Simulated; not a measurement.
# C_i (8-fold void) (0) in a 54-atom cell of CaC2 (C2/m)

Aim: the structure, spin and electronic states of C_i (8-fold void) in CaC2 (C2/m) with charge 0. The model is a cell of 54 host atoms with 1 C put in.

Method: plane-wave PAW DFT, PBEsol; relaxation and single points of a defect supercell.

## Step 1: Starting point

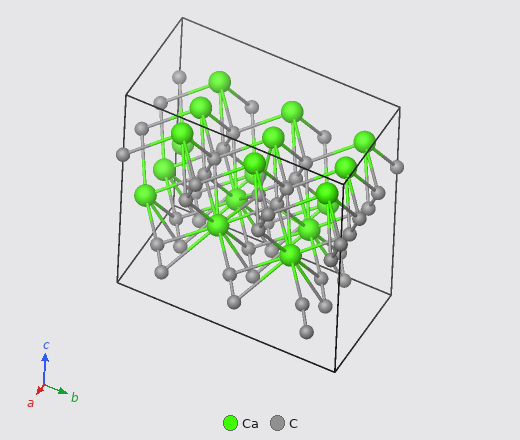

Start, viewed slightly off an axis; calcium green, carbon grey. Some periodic images of atoms are drawn too.

The cell holds 55 atoms: 18 Ca and 37 C. Its edges and angles: a = 12.025 Å, b = 12.025 Å, c = 7.345 Å, α = 104.8°, β = 104.8°, γ = 56.2°. It derives from CaC2 (space group C2/m). Nearest the centre at fractional (0.195, 0.861, 0.385): C55 at 0.00 Å, C16 at 2.30 Å, C52 at 2.30 Å, C10 at 2.30 Å, C17 at 2.30 Å, C3 at 2.31 Å, C33 at 2.31 Å, Ca2 at 2.40 Å.

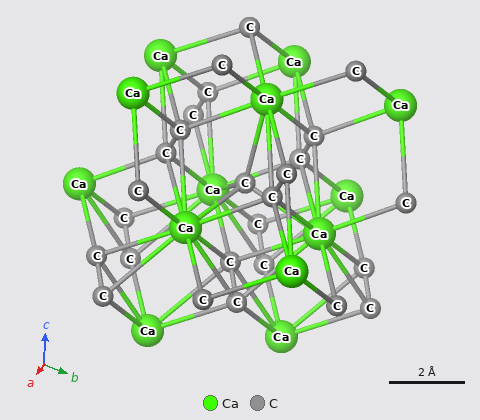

The atoms within 5 Å of the centre.

Coordinates:

```xyz
55
Lattice="10.6062 -5.6665 0.0046 10.6062 5.6665 0.0046 -2.1349 0.0000 7.0281" Properties=species:S:1:pos:R:3 pbc="T T T"
Ca    4.0432    0.0000    5.2973
Ca    0.8927    0.0000    1.7339
C    -0.6396    0.0000    3.9738
C     5.5755    0.0000    3.0574
C     3.0621    0.0000    0.4159
C     1.8738    0.0000    6.6153
Ca    7.5786    1.8888    5.2988
Ca    4.4281    1.8888    1.7354
C     2.8958    1.8888    3.9754
C     9.1109    1.8888    3.0589
C     6.5975    1.8888    0.4174
C     5.4092    1.8888    6.6168
Ca   11.1140    3.7777    5.3004
Ca    7.9635    3.7777    1.7369
C     6.4312    3.7777    3.9769
C    12.6463    3.7777    3.0604
C    10.1329    3.7777    0.4190
C     8.9446    3.7777    6.6183
Ca    7.5786   -1.8888    5.2988
Ca    4.4281   -1.8888    1.7354
C     2.8958   -1.8888    3.9754
C     9.1109   -1.8888    3.0589
C     6.5975   -1.8888    0.4174
C     5.4092   -1.8888    6.6168
Ca   11.1140    0.0000    5.3004
Ca    7.9635    0.0000    1.7369
C     6.4312    0.0000    3.9769
C    12.6463    0.0000    3.0604
C    10.1329    0.0000    0.4190
C     8.9446    0.0000    6.6183
Ca   14.6494    1.8888    5.3019
Ca   11.4989    1.8888    1.7385
C     9.9666    1.8888    3.9784
C    16.1817    1.8888    3.0619
C    13.6683    1.8888    0.4205
C    12.4800    1.8888    6.6199
Ca   11.1140   -3.7777    5.3004
Ca    7.9635   -3.7777    1.7369
C     6.4312   -3.7777    3.9769
C    12.6463   -3.7777    3.0604
C    10.1329   -3.7777    0.4190
C     8.9446   -3.7777    6.6183
Ca   14.6494   -1.8888    5.3019
Ca   11.4989   -1.8888    1.7385
C     9.9666   -1.8888    3.9784
C    16.1817   -1.8888    3.0619
C    13.6683   -1.8888    0.4205
C    12.4800   -1.8888    6.6199
Ca   18.1848    0.0000    5.3034
Ca   15.0343    0.0000    1.7400
C    13.5020    0.0000    3.9800
C    19.7171    0.0000    3.0635
C    17.2037    0.0000    0.4220
C    16.0154    0.0000    6.6214
C    10.3772    3.7777    2.7108
```

The host's dielectric constants go in as inputs: principal values (3.70, 4.21, 4.34) for the electrons alone, principal values (8.41, 9.15, 10.14) with the ions, computed on the host (DFPT, PBEsol).

The cell's shortest repeat is 7.3 Å.

## Step 2: Relaxing the atoms, PBEsol

Random displacements of about 0.05 Å break the site symmetry at the start, so that the relaxation can reach a distorted minimum if there is one. Forces are taken at one point at (¼, ¼, ¼).

File q0.relax/input.yaml:

```yaml
crystal:
  lattice:
    - [3.53540425, -1.88882791, 0.00153116]
    - [3.53540425, 1.88882791, 0.00153116]
    - [-2.13491244, 0.0, 7.02812814]
  atoms:
    - { symbol: Ca, position: [0.79928754, 0.79928754, 0.75338206] }
    - { symbol: Ca, position: [0.20071246, 0.20071246, 0.24661794] }
    - { symbol: C, position: [0.08025502, 0.08025502, 0.56538377] }
    - { symbol: C, position: [0.91974498, 0.91974498, 0.43461623] }
    - { symbol: C, position: [0.45087502, 0.45087502, 0.05898271] }
    - { symbol: C, position: [0.54912498, 0.54912498, 0.94101729] }
  supercell: [3, 3, 1]
  defects:
    - { interstitial: { symbol: C, position: [0.194618, 0.861285, 0.385012] } }
basis:
  ecutwfc: 420
  xc_grid: 2
hamiltonian:
  xc: pbesol
kpoints:
  mp_grid: { grid: [1, 1, 1], shift: [0.25, 0.25, 0.25] }
scf:
  occupations: { method: fixed }
  max_iter: 80
output:
  forces: true
  charged_corrections:
    epsilon: [[4.32, 0.0, -0.05], [0.0, 3.7, 0.0], [-0.05, 0.0, 4.23]]
    static_epsilon: [[8.89, 0.0, 0.78], [0.0, 9.15, 0.0], [0.78, 0.0, 9.66]]
relax:
  f_tol: 0.01
  max_steps: 80
  random_displacement: { amplitude: 0.05, seed: 7242 }
checkpoint:
  write: "../q0.relax.run"
  compress: false
  write_wavefunctions: true
  write_every: 100000
```

Started as:

```
dft run input.yaml --threads 2 --pin off --max-ram 3768MiB --backend cpu --events-out ev --progress --plain --runs-dir out
```

Numbers of over 12 decimals in the logs are rounded to 6 here.

What it wrote:

```text
[... repeated set-up lines and file paths are left out, and long positions are rounded to six places ...]
Engine: dft, aarch64-unknown-linux-gnu
Pseudopotentials: kind: paw
Pseudopotential: Ca, paw, valence charge 10, recommended cutoff 420 eV (normal), Ca.paw
Pseudopotential: C, paw, valence charge 4, recommended cutoff 420 eV (normal), C.paw
Functional definition: PBEsol
  exchange = pbesol_x
  correlation = pbesol_c
Crystal: 55 atoms, lattice volume = 844.891 Å³
Basis set: ecut = 420 eV, 16489 PW (Γ), exchange–correlation on 162×162×100 points (8 copies of the dense FFT grid, shifted against one another)
Bands: 219, of which v1, the nominal top of the filled ones, is band 164 counted from 1 (163 counted from 0)
Symmetry: 1 space group operations
k-points: 1
Non-local potential: Ca, projectors of the file, l = 0: 3, l = 1: 2, l = 2: 2
Non-local potential: C, projectors of the file, l = 0: 2, l = 1: 2, l = 2: 1
PAW form: soft (Blöchl's): semilocal exchange-correlation on the pseudo side does not see the compensation charge
PAW frozen core: Ca, regenerated for the run's functional, and the local potential with it (the file was generated under x = pbe(κ = 0.804, μ = 0.219515), c = pbe(β = 0.066725))
PAW frozen core: C, regenerated for the run's functional, and the local potential with it (the file was generated under x = pbe(κ = 0.804, μ = 0.219515), c = pbe(β = 0.066725))
PAW one-centre angular grid: Ca, 110 points (default); XC on 64 Gauss nodes
PAW one-centre angular grid: C, 110 points (default); XC on 64 Gauss nodes
Initial density: superposition of atomic densities (neutral atoms: chi_scale 0, normalization atom), corrected by the library's trained network
Initial wavefunctions: pseudopotential atomic-orbital guess
Functional: x = pbesol(κ = 0.804, μ = 0.123457), c = pbesol(β = 0.046)
SCF iter   1: F=—  HF=-41402.691172 eV  |F-HF|=—  |Δ(HF+E_count)|=         —  Δρ=9.56e-3  dr2=7.58e-1  ethr=1.77e-3  ⟨swp⟩=5.0  Hψ=649  notcnv=0  defer=52
preconditioner: auto → Resta (q_TF=auto, 2.330 Å⁻¹)  ε∞=3.1  [insulator: Δε(μ)=0.646 eV  Ē_g=14.892 eV  n_scr=182 (ndim 8)  ℏωp=21.8 eV  f_vac=0.000  ε∞_Penn≈3.1]
SCF iter   2: F=—  HF=-41402.509721 eV  |F-HF|=—  |Δ(HF+E_count)|=   1.81e-1  Δρ=4.36e-3  dr2=1.19e-1  ethr=2.31e-4  ⟨swp⟩=3.0  Hψ=304  notcnv=0  defer=53
SCF iter   3: F=—  HF=-41402.489870 eV  |F-HF|=—  |Δ(HF+E_count)|=   1.99e-2  Δρ=1.39e-3  dr2=2.18e-2  ethr=3.62e-5  ⟨swp⟩=2.0  Hψ=254  notcnv=0  defer=53
SCF iter   4: F=—  HF=-41402.487508 eV  |F-HF|=—  |Δ(HF+E_count)|=   2.36e-3  Δρ=5.34e-4  dr2=3.12e-3  ethr=6.65e-6  ⟨swp⟩=3.0  Hψ=256  notcnv=0  defer=53
SCF iter   5: F=—  HF=-41402.487418 eV  |F-HF|=—  |Δ(HF+E_count)|=   8.97e-5  Δρ=2.23e-4  dr2=5.72e-4  ethr=9.50e-7  ⟨swp⟩=2.0  Hψ=247  notcnv=0  defer=53
SCF iter   6: F=—  HF=-41402.488426 eV  |F-HF|=—  |Δ(HF+E_count)|=   1.01e-3  Δρ=9.08e-5  dr2=8.51e-5  ethr=1.75e-7  ⟨swp⟩=2.0  Hψ=300  notcnv=0  defer=50
SCF iter   7: F=—  HF=-41402.488445 eV  |F-HF|=—  |Δ(HF+E_count)|=   1.87e-5  Δρ=3.83e-5  dr2=1.73e-5  ethr=2.60e-8  ⟨swp⟩=2.0  Hψ=253  notcnv=0  defer=50
SCF iter   8: F=-41402.488447 eV  HF=-41402.488447 eV  |F-HF|=4.59e-7  |Δ(HF+E_count)|=   2.32e-6  Δρ=1.07e-5  dr2=1.23e-6  ethr=7.62e-10  ⟨swp⟩=3.0  Hψ=660  notcnv=0
SCF 1 converged in 8 iterations: F = -41402.488447 eV  dr2 = 1.23e-6
  greatest PAW one-centre occupation: 0.996 electrons in one spin orbital (limit 2), on the Ca atom at site 42 (counted from 0), in its partial waves of l = 0
relax step   1: F+E_penalty+E_count = -41402.48844741 eV  Δ(F+E_penalty+E_count) = +0.000e0 eV  max|allowed force component| = 5.029e0 eV/Å  Δτ_max = 0.0000 Å  (8 SCF iters, dr2 threshold 2.50e-6 eV, accepted)
[... the SCF cycles and remarks between the steps are left out from here to the last step ...]
relax step   2: F+E_penalty+E_count = -41404.60270393 eV  Δ(F+E_penalty+E_count) = -2.114e0 eV  max|allowed force component| = 1.892e0 eV/Å  Δτ_max = 0.1995 Å  (6 SCF iters, dr2 threshold 1.00e-4 eV, accepted)
relax step   3: F+E_penalty+E_count = -41405.75876699 eV  Δ(F+E_penalty+E_count) = -1.156e0 eV  max|allowed force component| = 1.011e0 eV/Å  Δτ_max = 0.2000 Å  (7 SCF iters, dr2 threshold 1.00e-4 eV, accepted)
relax step   4: F+E_penalty+E_count = -41406.48206007 eV  Δ(F+E_penalty+E_count) = -7.233e-1 eV  max|allowed force component| = 6.449e-1 eV/Å  Δτ_max = 0.1980 Å  (6 SCF iters, dr2 threshold 1.00e-4 eV, accepted)
relax step   5: F+E_penalty+E_count = -41406.60185738 eV  Δ(F+E_penalty+E_count) = -1.198e-1 eV  max|allowed force component| = 4.190e-1 eV/Å  Δτ_max = 0.1589 Å  (6 SCF iters, dr2 threshold 1.00e-4 eV, accepted)
relax step   6: F+E_penalty+E_count = -41406.64311240 eV  Δ(F+E_penalty+E_count) = -4.126e-2 eV  max|allowed force component| = 1.818e-1 eV/Å  Δτ_max = 0.0464 Å  (5 SCF iters, dr2 threshold 7.15e-5 eV, accepted)
relax step   7: F+E_penalty+E_count = -41406.65248993 eV  Δ(F+E_penalty+E_count) = -9.378e-3 eV  max|allowed force component| = 9.210e-2 eV/Å  Δτ_max = 0.0229 Å  (6 SCF iters, dr2 threshold 6.22e-6 eV, accepted)
relax step   8: F+E_penalty+E_count = -41406.65455876 eV  Δ(F+E_penalty+E_count) = -2.069e-3 eV  max|allowed force component| = 6.883e-2 eV/Å  Δτ_max = 0.0076 Å  (5 SCF iters, dr2 threshold 1.60e-6 eV, accepted)
relax step   9: F+E_penalty+E_count = -41406.65513662 eV  Δ(F+E_penalty+E_count) = -5.779e-4 eV  max|allowed force component| = 1.251e-1 eV/Å  Δτ_max = 0.0101 Å  (5 SCF iters, dr2 threshold 1.22e-6 eV, accepted)
relax step  10: F+E_penalty+E_count = -41406.65603770 eV  Δ(F+E_penalty+E_count) = -9.011e-4 eV  max|allowed force component| = 4.006e-2 eV/Å  Δτ_max = 0.0053 Å  (4 SCF iters, dr2 threshold 8.74e-6 eV, accepted)
relax step  11: F+E_penalty+E_count = -41406.65636107 eV  Δ(F+E_penalty+E_count) = -3.234e-4 eV  max|allowed force component| = 2.582e-2 eV/Å  Δτ_max = 0.0033 Å  (6 SCF iters, dr2 threshold 1.65e-7 eV, accepted)
relax step  12: F+E_penalty+E_count = -41406.65661652 eV  Δ(F+E_penalty+E_count) = -2.555e-4 eV  max|allowed force component| = 1.567e-2 eV/Å  Δτ_max = 0.0056 Å  (6 SCF iters, accepted)
relax step  13: F+E_penalty+E_count = -41406.65675685 eV  Δ(F+E_penalty+E_count) = -1.403e-4 eV  max|allowed force component| = 1.847e-2 eV/Å  Δτ_max = 0.0114 Å  (6 SCF iters, accepted)
relax step  14: F+E_penalty+E_count = -41406.65682503 eV  Δ(F+E_penalty+E_count) = -6.818e-5 eV  max|allowed force component| = 6.541e-3 eV/Å  Δτ_max = 0.0041 Å  (6 SCF iters, dr2 threshold 1.26e-7 eV, accepted)
iter 1 solved again at ethr=5.25e-12 eV; its pass at ethr=3.10e-3 eV (dr2=1.72e-8 eV) is discarded
SCF iter   1: F=—  HF=-41406.656847 eV  |F-HF|=—  |Δ(HF+E_count)|=         —  Δρ=1.56e-6  dr2=1.73e-8  ethr=5.25e-12  ⟨swp⟩=1.0  Hψ=505  notcnv=0  defer=50
SCF iter   2: F=-41406.656825 eV  HF=-41406.656825 eV  |F-HF|=2.18e-9  |Δ(HF+E_count)|=   2.21e-5  Δρ=8.84e-7  dr2=5.83e-9  ethr=5.25e-12  ⟨swp⟩=4.0  Hψ=562  notcnv=0
SCF 15 converged in 2 iterations: F = -41406.656825 eV  dr2 = 5.83e-9
relax step  15: F+E_penalty+E_count = -41406.65682503 eV  Δ(F+E_penalty+E_count) = -3.158e-9 eV  max|allowed force component| = 6.539e-3 eV/Å  Δτ_max = 0.0000 Å  (2 SCF iters, accepted)
NSCF: frozen V_eff on 1 k-points
the band table was solved once a step of the walk had ended and its energy, with any forces and stress, was formed, with the checks that follow a solve (1107 applications of the Hamiltonian). They found nothing against the state; [...]
SCF converged after 2 iterations
Free energy (F): -41406.656825 eV
Harris-Foulkes:  -41406.656825 eV  (|F-HF|=2.18e-9)
Internal energy: -41406.656825 eV  (E = F + TS)
E sigma→0 (E₀):  -41406.656825 eV
Fermi energy:    6.050040 eV
--- Per-component energies (eV) ---
  E_band       = -2636.200750
  E_kinetic    = 8204.285648
  E_local      = -17377.971316  (includes V_loc(G=0)·N_el)
  E_nonlocal   = 2200.546219
  E_hartree    = 5477.791281
  E_xc         = -4180.873020
  E_vxc        = -5220.646874  (∫ρ·V_xc dr)
  E_paw        = -18575.215056  (= ΣΔE_a)
  E_vpaw       = -1397.997025  (= ΣTr[D̂ρ^β])
  E_aug_tail   = 0.000148  (compensation charges beyond the density's cutoff)
  E_ewald      = -17158.139743
  E_core_change = 2.919016  (= ΣΔE_core)
  E_smearing   = -0.000000  (= −TS)
  E_closure    = 0.000000  (closes the sum)
  Σ components = -41406.656825   (vs F -41406.656825, Δ=0.00e0)
--- Forces (eV/Å), atoms counted from 1 ---
  atom   1  Ca     0.00187709    -0.00240376     0.00003072
  atom   2  Ca    -0.00515777     0.00358060    -0.00653856
  atom   3  C      0.00154589    -0.00177309     0.00082057
  [... 6 atoms left out ...]
  atom  10  C      0.00307812    -0.00181946    -0.00032084
  [... 3 atoms left out ...]
  atom  14  Ca     0.00234221    -0.00155304     0.00335109
  [... 1 atom left out ...]
  atom  16  C      0.00151302     0.00075811     0.00536510
  atom  17  C      0.00202628     0.00029781    -0.00078460
  [... 14 atoms left out ...]
  atom  32  Ca    -0.00541343    -0.00385435    -0.00465028
  atom  33  C      0.00014255     0.00243702    -0.00070059
  [... 18 atoms left out ...]
  atom  52  C      0.00000514     0.00214801    -0.00366839
  [... 2 atoms left out ...]
  atom  55  C     -0.00354467    -0.00001462     0.00160268
  max |Σ_I F_I| component: 2.75e-5 eV/Å
--- Band table (eV) ---
  k-point 0: bands = ["-33.7588", "-33.7557", "-33.7205", "-33.7175", [... 211 left out ...] "11.4711", "11.5068", "11.5612", "11.5703"]
--- Relaxed structure (15 steps of the walk, 15 accepted, 0 SCFs on fresh bases) ---
  F+E_penalty+E_count = -41406.65682503 eV   max|allowed force component| = 6.539e-3 eV/Å
  atoms:
    - { symbol: Ca, position: [0.267188, 0.267659, 0.750673] }
    - { symbol: Ca, position: [0.084519, 0.050785, 0.245731] }
    - { symbol: C, position: [0.067001, -0.013439, 0.572334] }
    [... 6 atoms left out ...]
    - { symbol: C, position: [0.261766, 0.680947, 0.436026] }
    [... 3 atoms left out ...]
    - { symbol: Ca, position: [0.058089, 0.725408, 0.211022] }
    [... 1 atom left out ...]
    - { symbol: C, position: [0.317872, 0.984738, 0.424103] }
    - { symbol: C, position: [0.143436, 0.810675, 0.019566] }
    [... 14 atoms left out ...]
    - { symbol: Ca, position: [0.383631, 0.751600, 0.245501] }
    - { symbol: C, position: [0.319288, 0.734250, 0.572251] }
    [... 18 atoms left out ...]
    - { symbol: C, position: [1.013760, 0.929012, 0.436096] }
    [... 2 atoms left out ...]
    - { symbol: C, position: [0.182375, 0.849529, 0.436825] }
```

Run time: 2.6 min. Hardware: 2 threads of Arm Neoverse V2, shared host; peak memory 1.3 GiB; 5.1 min of CPU time.

Step by step:

```csv
step,energy less that of the first step (eV),largest force component (eV/Å)
1,0.0000,5.0289
2,-2.1143,1.8924
3,-3.2703,1.0107
4,-3.9936,0.6449
5,-4.1134,0.4190
6,-4.1547,0.1818
7,-4.1640,0.0921
8,-4.1661,0.0688
9,-4.1667,0.1251
10,-4.1676,0.0401
11,-4.1679,0.0258
12,-4.1682,0.0157
13,-4.1683,0.0185
14,-4.1684,0.0065
15,-4.1684,0.0065
```

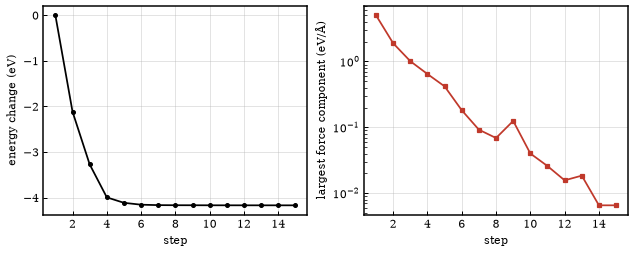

Energy and largest force along the relaxation.

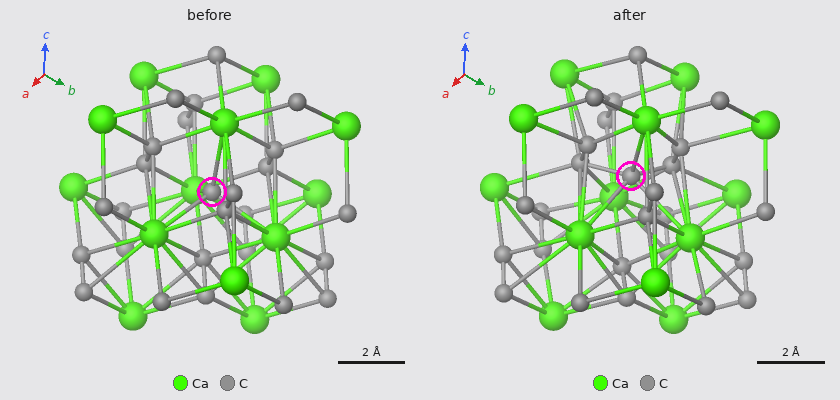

Before and after: the atoms that start within 5 Å of the centre. C55, which moves most, is ringed if it is among them.

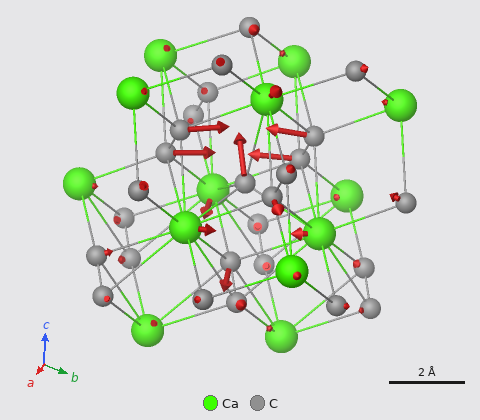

Displacements in the relaxation from the typed sites near the centre, exaggerated, the mean shift taken out; the longest in the cell stands for 0.52 Å.

The atoms that moved most (Å, from the sites as typed, ahead of the random displacement, the mean shift of all atoms taken out):

```csv
atom,dx,dy,dz,length
C55,-0.362,-0.001,0.367,0.515
C52,-0.040,-0.484,0.013,0.485
C10,-0.040,0.483,0.012,0.485
C3,-0.011,-0.459,0.051,0.462
C33,-0.011,0.459,0.051,0.462
C17,-0.052,0.000,-0.275,0.279
Ca13,0.232,0.000,0.155,0.279
C16,0.267,-0.002,-0.071,0.276
```

The largest force component ends at 0.0065 eV/Å, within the tolerance of 0.01 eV/Å. The energy fell by 4.17 eV, counted from the randomly displaced start.

Neighbours of C55 at the end:

```csv
atom,distance (Å)
C10,1.693
C52,1.693
C33,1.718
C3,1.719
Ca2,2.634
Ca32,2.635
Ca14,2.675
Ca13,2.725
```

Among the atoms that came to bonding distance: C3–C55 1.72 Å (from 2.31); C10–C55 1.69 Å (from 2.30); C33–C55 1.72 Å (from 2.31).

(Part 1 of 2 ends here.)

[Logs are printed without paths, hosts, clocks, repeated set-up lines and the standing remarks that a program may print on its own settings, such as how far it seeks lower states.]

[Hosts, paths, dates, database ids (printed as entryN), source tags and the programs' standing remarks are cut or masked in the printed files.]

[A defect's name tells the site on which it was built; relaxed atoms can leave that site.]

[For some hosts the program warned that the k-mesh of the response run may be too coarse for force constants and the static dielectric constant; such warnings are not shown here.]
